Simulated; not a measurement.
# NaP (P2_12_12_1): the host for defect calculations

Aim: the runs on the perfect crystal NaP (P2_12_12_1) that a defect calculation needs first.

Method: plane-wave PAW DFT, PBEsol; relaxation of the host's cell and atoms, in the first sound run; inputs show where later runs differ.

## (1) Starting point

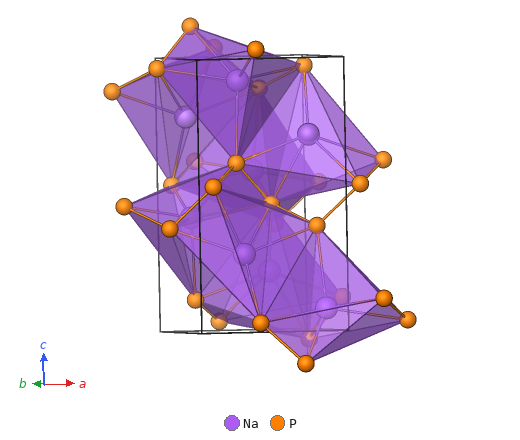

The cell as given, slightly off an axis (sodium purple, phosphorus orange). Some periodic images of atoms are drawn too.

## (2) Host cell relaxation

Cell and atoms are relaxed together, until forces and stress fall under their thresholds.

File cell/input.yaml:

```yaml
crystal:
  lattice:
    - [5.5824619, 0.0, 0.0]
    - [0.0, 6.0007586, 0.0]
    - [0.0, 0.0, 10.0537157]
  atoms:
    - { symbol: Na, position: [0.84574138, 0.336284, 0.7157618] }
    - { symbol: Na, position: [0.34574138, 0.163716, 0.2842382] }
    - { symbol: Na, position: [0.15425862, 0.836284, 0.7842382] }
    - { symbol: Na, position: [0.65425862, 0.663716, 0.2157618] }
    - { symbol: Na, position: [0.1166657, 0.61321871, 0.41764315] }
    - { symbol: Na, position: [0.6166657, 0.88678129, 0.58235685] }
    - { symbol: Na, position: [0.8833343, 0.11321871, 0.08235685] }
    - { symbol: Na, position: [0.3833343, 0.38678129, 0.91764315] }
    - { symbol: P, position: [0.61339102, 0.44318543, 0.46598322] }
    - { symbol: P, position: [0.11339102, 0.05681457, 0.53401678] }
    - { symbol: P, position: [0.38660898, 0.94318543, 0.03401678] }
    - { symbol: P, position: [0.88660898, 0.55681457, 0.96598322] }
    - { symbol: P, position: [0.34688937, 0.32063115, 0.61658965] }
    - { symbol: P, position: [0.84688937, 0.17936885, 0.38341035] }
    - { symbol: P, position: [0.65311063, 0.82063115, 0.88341035] }
    - { symbol: P, position: [0.15311063, 0.67936885, 0.11658965] }
basis:
  ecutwfc: 420
  xc_grid: 2
hamiltonian:
  xc: pbesol
kpoints:
  mp_grid: { grid: [5, 5, 3] }
scf:
  occupations: { method: fixed }
  max_iter: 100
relax:
  f_tol: 0.005
  max_steps: 60
  cell: {}
output:
  forces: true
  stress: true
checkpoint:
  write: "../cell.run"
  compress: false
  write_wavefunctions: false
  write_every: 100000
```

Run with:

```bash
$ dft run input.yaml --threads 8 --pin off --max-ram 14131MiB --backend cpu --events-out ev --progress --plain --runs-dir out
```

Numbers of over 12 decimals in the logs are rounded to 6 here.

The log of the run:

```text
[... repeated set-up lines and file paths are left out, and long positions are rounded to six places ...]
Engine: dft, aarch64-unknown-linux-gnu
Pseudopotentials: kind: paw
Pseudopotential: Na, paw, valence charge 9, recommended cutoff 420 eV (normal), Na.paw
Pseudopotential: P, paw, valence charge 5, recommended cutoff 420 eV (normal), P.paw
Functional definition: PBEsol
  exchange = pbesol_x
  correlation = pbesol_c
Crystal: 16 atoms, lattice volume = 336.789 Å³
Basis set: ecut = 420 eV, 6579 PW (Γ), exchange–correlation on 80×90×144 points (8 copies of the dense FFT grid, shifted against one another)
Bands: 72, of which v1, the nominal top of the filled ones, is band 56 counted from 1 (55 counted from 0)
Symmetry: 4 space group operations
Space group: P212121 (ITA 19), of the structure as read, at distance tolerance 7.0e-5 Å
k-points: 18 of 75 (time reversal used)
Non-local potential: Na, projectors of the file, l = 0: 3, l = 1: 2, l = 2: 1
Non-local potential: P, projectors of the file, l = 0: 2, l = 1: 2, l = 2: 2
PAW form: soft (Blöchl's): semilocal exchange-correlation on the pseudo side does not see the compensation charge
PAW frozen core: Na, regenerated for the run's functional, and the local potential with it (the file was generated under x = pbe(κ = 0.804, μ = 0.219515), c = pbe(β = 0.066725))
PAW frozen core: P, regenerated for the run's functional, and the local potential with it (the file was generated under x = pbe(κ = 0.804, μ = 0.219515), c = pbe(β = 0.066725))
PAW one-centre angular grid: Na, 110 points (default); XC on 64 Gauss nodes
PAW one-centre angular grid: P, 110 points (default); XC on 64 Gauss nodes
Initial density: superposition of atomic densities (neutral atoms: chi_scale 0, normalization atom), corrected by the library's trained network
Initial wavefunctions: pseudopotential atomic-orbital guess
Functional: x = pbesol(κ = 0.804, μ = 0.123457), c = pbesol(β = 0.046)
SCF iter   1: F=—  HF=-17733.490759 eV  |F-HF|=—  |Δ(HF+E_count)|=         —  Δρ=3.17e-3  dr2=4.57e-2  ethr=1.77e-3  ⟨swp⟩=6.1  Hψ=4445  notcnv=0  defer=248
preconditioner: auto → Resta (q_TF=auto, 2.271 Å⁻¹)  ε∞=3.8  [insulator: Δε(μ)=0.854 eV  Ē_g=8.401 eV  n_scr=62 (ndim 8)  ℏωp=14.0 eV  f_vac=0.001  ε∞_Penn≈3.8]
SCF iter   2: F=—  HF=-17733.474488 eV  |F-HF|=—  |Δ(HF+E_count)|=   1.63e-2  Δρ=1.31e-3  dr2=8.48e-3  ethr=4.08e-5  ⟨swp⟩=3.9  Hψ=2756  notcnv=0  defer=252
SCF iter   3: F=—  HF=-17733.473150 eV  |F-HF|=—  |Δ(HF+E_count)|=   1.34e-3  Δρ=2.88e-4  dr2=3.57e-4  ethr=7.57e-6  ⟨swp⟩=2.8  Hψ=1522  notcnv=0  defer=162
automatic band count: iteration 3 solves 67 bands in place of 72: the levels show a gap, and the empty bands left out lie too high to hold charge; the band table lists the bands solved (type scf.n_extra_bands for more)
SCF iter   4: F=—  HF=-17733.473234 eV  |F-HF|=—  |Δ(HF+E_count)|=   8.44e-5  Δρ=7.06e-5  dr2=1.98e-5  ethr=3.19e-7  ⟨swp⟩=2.0  Hψ=1557  notcnv=0  defer=162
SCF iter   5: F=—  HF=-17733.473215 eV  |F-HF|=—  |Δ(HF+E_count)|=   1.92e-5  Δρ=1.39e-5  dr2=5.65e-7  ethr=1.77e-8  ⟨swp⟩=2.0  Hψ=1509  notcnv=0  defer=159
SCF iter   6: F=-17733.473215 eV  HF=-17733.473215 eV  |F-HF|=6.85e-9  |Δ(HF+E_count)|=   2.75e-7  Δρ=3.45e-6  dr2=3.68e-8  ethr=8.93e-11  ⟨swp⟩=7.1  Hψ=4640  notcnv=0
SCF 1 converged in 6 iterations: F = -17733.473215 eV  dr2 = 3.68e-8
  greatest PAW one-centre occupation: 0.999 electrons in one spin orbital (limit 2), on the Na atom at site 3 (counted from 0), in its partial waves of l = 0
relax step   1: F+E_penalty+E_count = -17733.47321505 eV  Δ(F+E_penalty+E_count) = +0.000e0 eV  max|allowed force component| = 7.123e-2 eV/Å  Δτ_max = 0.0000 Å  P = +0.255 GPa  Ω = 336.789 Å³  (6 SCF iters, dr2 threshold 1.00e-7 eV, accepted)
[... the SCF cycles and remarks between the steps are left out from here to the last step ...]
relax step   2: F+E_penalty+E_count = -17733.47567174 eV  Δ(F+E_penalty+E_count) = -2.457e-3 eV  max|allowed force component| = 3.064e-2 eV/Å  Δτ_max = 0.0067 Å  P = +0.093 GPa  Ω = 337.432 Å³  energy of the carried Pulay correction = -6.088e-5 eV  (4 SCF iters, dr2 threshold 3.17e-7 eV, accepted)
relax step   3: F+E_penalty+E_count = -17733.47638585 eV  Δ(F+E_penalty+E_count) = -7.141e-4 eV  max|allowed force component| = 9.673e-3 eV/Å  Δτ_max = 0.0097 Å  P = -0.013 GPa  Ω = 337.814 Å³  energy of the carried Pulay correction = -9.703e-5 eV  (6 SCF iters, dr2 threshold 5.98e-8 eV, accepted)
relax step   4: F+E_penalty+E_count = -17733.47650302 eV  Δ(F+E_penalty+E_count) = -1.172e-4 eV  max|allowed force component| = 9.072e-3 eV/Å  Δτ_max = 0.0058 Å  P = -0.022 GPa  Ω = 337.788 Å³  energy of the carried Pulay correction = -9.459e-5 eV  (6 SCF iters, dr2 threshold 5.85e-9 eV, accepted)
relax step   5: F+E_penalty+E_count = -17733.47659268 eV  Δ(F+E_penalty+E_count) = -8.966e-5 eV  max|allowed force component| = 2.611e-3 eV/Å  Δτ_max = 0.0072 Å  P = -0.008 GPa  Ω = 337.628 Å³  energy of the carried Pulay correction = -7.944e-5 eV  (6 SCF iters, dr2 threshold 5.14e-9 eV, accepted)
Initial wavefunctions: pseudopotential atomic-orbital guess (no wavefunctions were taken with the density)
iter 1 solved again at ethr=1.17e-7 eV; its pass at ethr=3.10e-3 eV (dr2=1.31e-4 eV) is discarded
SCF iter   1: F=—  HF=-17733.476493 eV  |F-HF|=—  |Δ(HF+E_count)|=         —  Δρ=1.11e-4  dr2=8.76e-7  ethr=1.17e-7  ⟨swp⟩=6.0  Hψ=8349  notcnv=0  defer=252
SCF iter   2: F=—  HF=-17733.476622 eV  |F-HF|=—  |Δ(HF+E_count)|=   1.29e-4  Δρ=5.62e-5  dr2=2.22e-7  ethr=7.82e-10  ⟨swp⟩=2.9  Hψ=2276  notcnv=0  defer=252
SCF iter   3: F=—  HF=-17733.476671 eV  |F-HF|=—  |Δ(HF+E_count)|=   4.87e-5  Δρ=1.10e-6  dr2=2.03e-9  ethr=1.98e-10  ⟨swp⟩=2.1  Hψ=1974  notcnv=0  defer=252
SCF iter   4: F=—  HF=-17733.476671 eV  |F-HF|=—  |Δ(HF+E_count)|=   1.26e-8  Δρ=2.67e-7  dr2=2.21e-10  ethr=1.00e-12  ⟨swp⟩=7.1  Hψ=5061  notcnv=0
SCF iter   5: F=-17733.476671 eV  HF=-17733.476671 eV  |F-HF|=0.00e0  |Δ(HF+E_count)|=  2.91e-10  Δρ=5.38e-8  dr2=1.47e-11  ethr=1.00e-12  ⟨swp⟩=4.3  Hψ=3721  notcnv=0
SCF 6 converged in 5 iterations: F = -17733.476671 eV  dr2 = 1.47e-11
relax step   6: F+E_penalty+E_count = -17733.47667099 eV  Δ(F+E_penalty+E_count) = -7.831e-5 eV  max|allowed force component| = 2.620e-3 eV/Å  Δτ_max = 0.0000 Å  P = -0.007 GPa  Ω = 337.628 Å³  stress off target by 1.03e-2 GPa  SCF on the basis re-selected at this cell (its energy is not comparable with the rows above)  (5 SCF iters)
basis re-selected at this cell: Δ(F+E_penalty+E_count) = -7.831e-5 eV, ΔP = +0.000 GPa vs the last step (what re-selecting the basis moved, of the pressure what is left beyond the Pulay correction that the steps carried, after the strain that the cell walked [...]
SCF converged after 5 iterations
Free energy (F): -17733.476671 eV
Harris-Foulkes:  -17733.476671 eV  (|F-HF|=0.00e0)
Internal energy: -17733.476671 eV  (E = F + TS)
E sigma→0 (E₀):  -17733.476671 eV
Fermi energy:    4.979505 eV
--- Per-component energies (eV) ---
  E_band       = -1663.183811
  E_kinetic    = 1531.265735
  E_local      = -11114.370704  (includes V_loc(G=0)·N_el)
  E_nonlocal   = 1199.768510
  E_hartree    = 3988.923275
  E_xc         = -797.367656
  E_vxc        = -885.664172  (∫ρ·V_xc dr)
  E_paw        = -6459.960591  (= ΣΔE_a)
  E_vpaw       = -372.029602  (= ΣTr[D̂ρ^β])
  E_aug_tail   = -0.000189  (compensation charges beyond the density's cutoff)
  E_ewald      = -6082.541368
  E_core_change = 0.806319  (= ΣΔE_core)
  E_smearing   = -0.000000  (= −TS)
  E_closure    = -0.000000  (closes the sum)
  Σ components = -17733.476671   (vs F -17733.476671, Δ=0.00e0)
--- Forces (eV/Å), atoms counted from 1 ---
  atom   1  Na    -0.00024410    -0.00042166    -0.00002577
  atom   2  Na    -0.00024410     0.00042166     0.00002577
  atom   3  Na     0.00024410    -0.00042166     0.00002577
  atom   4  Na     0.00024410     0.00042166    -0.00002577
  atom   5  Na     0.00013444    -0.00012896    -0.00011052
  atom   6  Na     0.00013444     0.00012896     0.00011052
  atom   7  Na    -0.00013444    -0.00012896     0.00011052
  atom   8  Na    -0.00013444     0.00012896    -0.00011052
  atom   9  P      0.00244943    -0.00110755    -0.00116157
  atom  10  P      0.00244943     0.00110755     0.00116157
  atom  11  P     -0.00244943    -0.00110755     0.00116157
  atom  12  P     -0.00244943     0.00110755    -0.00116157
  atom  13  P     -0.00159248     0.00017992    -0.00261965
  atom  14  P     -0.00159248    -0.00017992     0.00261965
  atom  15  P      0.00159248     0.00017992     0.00261965
  atom  16  P      0.00159248    -0.00017992    -0.00261965
  max |Σ_I F_I| component: 1.17e-16 eV/Å
--- Stress (GPa, compression-positive) ---
       -0.010312       0.000000       0.000000
        0.000000      -0.003553      -0.000000
        0.000000      -0.000000      -0.008141
  P = ⅓ Tr σ = -0.0073 GPa (-0.073 kbar)
--- Relaxed structure (5 steps of the walk, 5 accepted, 1 SCFs on fresh bases) ---
  F+E_penalty+E_count = -17733.47667099 eV   max|allowed force component| = 2.620e-3 eV/Å   (the final SCF, on the basis selected at the relaxed cell)
  cell:  # Å, volume = 337.6283 Å³
    - [5.604331, 5.5928211289764e-19, -1.3330281671411582e-18]
    - [6.011894051254851e-19, 5.989929, 0]
    - [-2.4007125265878276e-18, 0, 10.057578]
  atoms:
    - { symbol: Na, position: [0.844393, 0.332181, 0.717065] }
    - { symbol: Na, position: [0.344393, 0.167819, 0.282935] }
    - { symbol: Na, position: [0.155607, 0.832181, 0.782935] }
    - { symbol: Na, position: [0.655607, 0.667819, 0.217065] }
    - { symbol: Na, position: [0.115132, 0.614520, 0.418340] }
    - { symbol: Na, position: [0.615132, 0.885480, 0.581660] }
    - { symbol: Na, position: [0.884868, 0.114520, 0.081660] }
    - { symbol: Na, position: [0.384868, 0.385480, 0.918340] }
    - { symbol: P, position: [0.613070, 0.443284, 0.465925] }
    - { symbol: P, position: [0.113070, 0.056716, 0.534075] }
    - { symbol: P, position: [0.386930, 0.943284, 0.034075] }
    - { symbol: P, position: [0.886930, 0.556716, 0.965925] }
    - { symbol: P, position: [0.346890, 0.321748, 0.616962] }
    - { symbol: P, position: [0.846890, 0.178252, 0.383038] }
    - { symbol: P, position: [0.653110, 0.821748, 0.883038] }
    - { symbol: P, position: [0.153110, 0.678252, 0.116962] }
```

Run time: 20 s. Hardware: 8 threads of Arm Neoverse V2, shared host; peak memory 1.2 GiB; 2.5 min of CPU time.

Step by step:

| step | energy less that of the first step (eV) | largest force component (eV/Å) | pressure (GPa) | volume (Å³) |
| --- | --- | --- | --- | --- |
| 1 | 0.0000 | 0.0712 | 0.25 | 336.79 |
| 2 | -0.0025 | 0.0306 | 0.09 | 337.43 |
| 3 | -0.0032 | 0.0097 | -0.01 | 337.81 |
| 4 | -0.0033 | 0.0091 | -0.02 | 337.79 |
| 5 | -0.0034 | 0.0026 | -0.01 | 337.63 |
| 6* | -0.0035 | 0.0026 | -0.01 | 337.63 |

Relaxation steps marked * repeat the geometry before them on a plane-wave basis chosen anew for their cell, so energy and pressure can jump there.

Forces are held to the 4 operations that the run works with; a distortion that breaks them can't arise in this run.

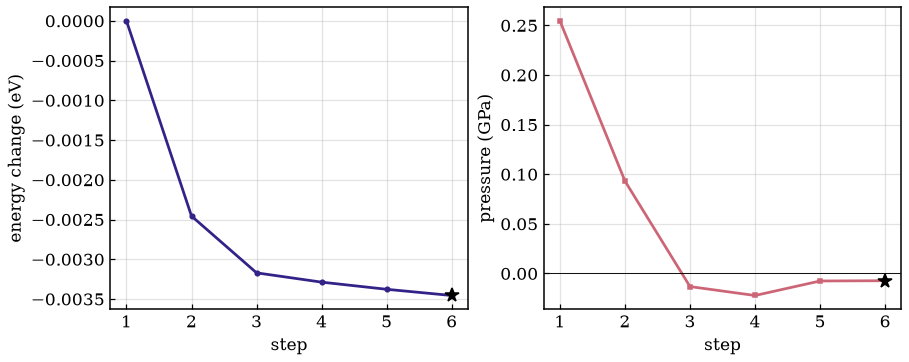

Energy and pressure along the relaxation. Stars mark steps on a basis chosen anew.

| conventional cell, symmetrised | before | after | change |
| --- | --- | --- | --- |
| a (Å) | 5.582 | 5.604 | +0.4 % |
| b (Å) | 6.001 | 5.990 | -0.2 % |
| c (Å) | 10.054 | 10.058 | +0.0 % |
| volume (Å³/atom) | 21.05 | 21.10 | +0.2 % |

The atoms that moved most (Å, as changes of fractional coordinates times the final cell):

| atom | dx | dy | dz | length |
| --- | --- | --- | --- | --- |
| Na3 | 0.008 | -0.025 | -0.013 | 0.029 |
| Na4 | 0.008 | 0.025 | 0.013 | 0.029 |
| Na2 | -0.008 | 0.025 | -0.013 | 0.029 |
| Na1 | -0.008 | -0.025 | 0.013 | 0.029 |
| Na5 | -0.009 | 0.008 | 0.007 | 0.014 |
| Na6 | -0.009 | -0.008 | -0.007 | 0.014 |
| Na7 | 0.009 | 0.008 | -0.007 | 0.014 |
| Na8 | 0.009 | -0.008 | 0.007 | 0.014 |

This step gave:

| Quantity | Value |
| --- | --- |
| pressure | -0.007335 GPa |

The relaxation ends with a largest force component of 0.0026 eV/Å and a pressure of -0.01 GPa.

(Continued in part 2 of 3.)

[Logs are printed without paths, hosts, clocks, repeated set-up lines and the standing remarks that a program may print on its own settings, such as how far it seeks lower states.]

[Hosts, paths, dates, database ids (printed as entryN), source tags and the programs' standing remarks are cut or masked in the printed files.]

[Runs of the host that timed out are not shown.]

[For some hosts the program warned that the k-mesh of the response run may be too coarse for force constants and the static dielectric constant; such warnings are not always shown.]

[The program warned that the k-mesh of a response run behind this text may be too coarse: force constants, and the static dielectric constant and all else formed from them, are not shown converged.]
